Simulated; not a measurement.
# Lattice vibrations of cubic BN along high-symmetry lines

BN in the cubic space group F4̄3m; a = 3.580 Å. The phonons were computed with LDA by finite displacements in a 4 × 4 × 4 supercell (a plane-wave cutoff of 420 eV and 12 × 12 × 12 k-points for the unit cell), at the computed lattice constants. The density of states beside it is slightly smoothed.

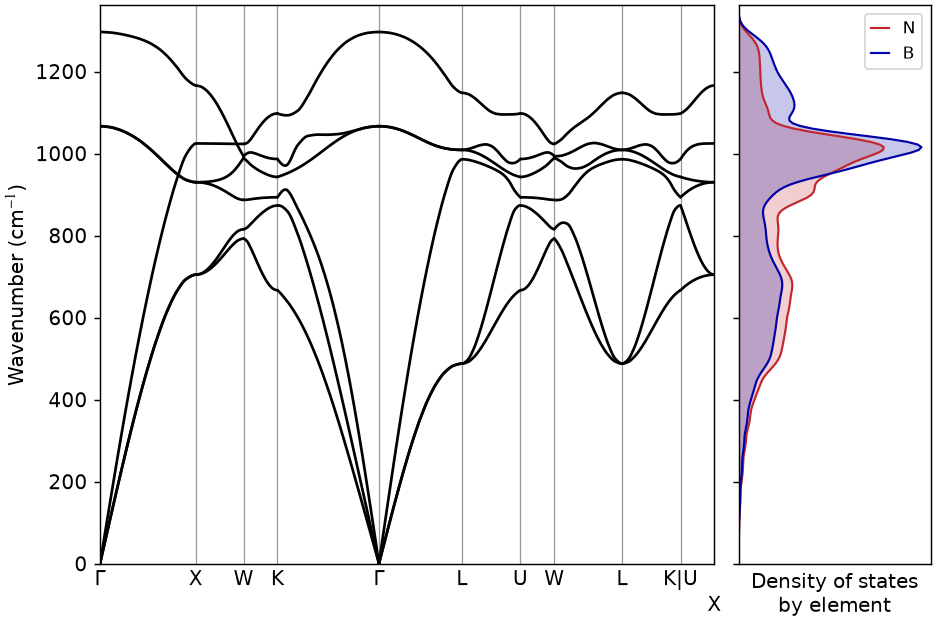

The primitive cell holds two atoms, which makes six branches: three acoustic ones and three optical ones. On the lines shown the spectrum ends at 1296 cm⁻¹, at Γ. Half of the modes lie below 941 cm⁻¹, and the density of states is highest near 1015 cm⁻¹. Along Γ–X, for example, the two lowest branches coincide: they are the transverse acoustic pair, which reaches 705 cm⁻¹ at X. The slopes of the acoustic branches next to Γ give speeds of sound towards X of 11.1 km/s for the two transverse waves and 15.4 km/s for the longitudinal one. The LO–TO splitting is included. It puts the highest mode at Γ, approached from X, at 1296 cm⁻¹; without it all modes there would lie at 1067 cm⁻¹ or below.

| point | frequencies (cm⁻¹) |
| --- | --- |
| Γ | 0.0 (3×), 1067 (2×), 1296 |
| X | 705 (2×), 930 (2×), 1025, 1166 |
| W | 793, 816, 887, 990, 994, 1024 |
| K | 667, 873, 893, 943, 987, 1098 |
| L | 488 (2×), 986, 1009 (2×), 1148 |
| U | 667, 873, 893, 943, 987, 1098 |

Cost of the run (finite-displacement phonons and thermal conductivity, LDA, BN, 2 atoms in the unit cell, k-mesh 12×12×12, cutoff 420 eV, supercell 4×4×4, third-order supercell 4×4×4, dense mesh 29×29×29): 10 min of wall time on 1 × NVIDIA GB200 (shared by up to 2 runs) with 18 threads of Arm Neoverse V2, shared host.
